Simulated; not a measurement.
# Sn₃Ru₂ seen along its three axes

Sn₃Ru₂, tetragonal, space group P4̄c2 (No. 116), with a = 6.197 Å and c = 9.975 Å. This is the relaxed structure, by r²SCAN.

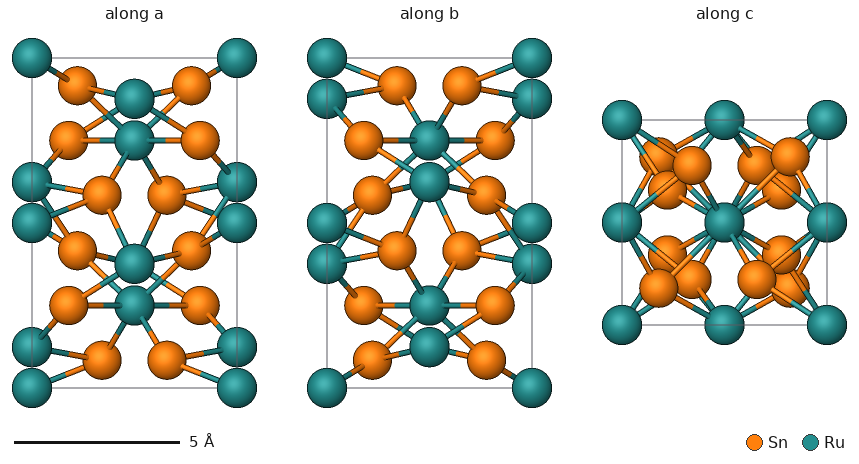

Down c the outline of the cell is a square, 6.20 Å on a side. The other two views show the cell's height c = 9.97 Å.

Atoms that lie behind one another merge in such a view: the 34 balls drawn show at 26 places down a, 26 places down b and 21 places down c.

The structure is taken as given: this run doesn't tell whether it is the form that the compound takes at room conditions.

Measured cost: 12 min on 4 threads of Arm Neoverse V1, shared host (cell relaxation, r2SCAN, Sn3Ru2, 20 atoms, k-mesh 6×6×4, cutoff 500 eV).
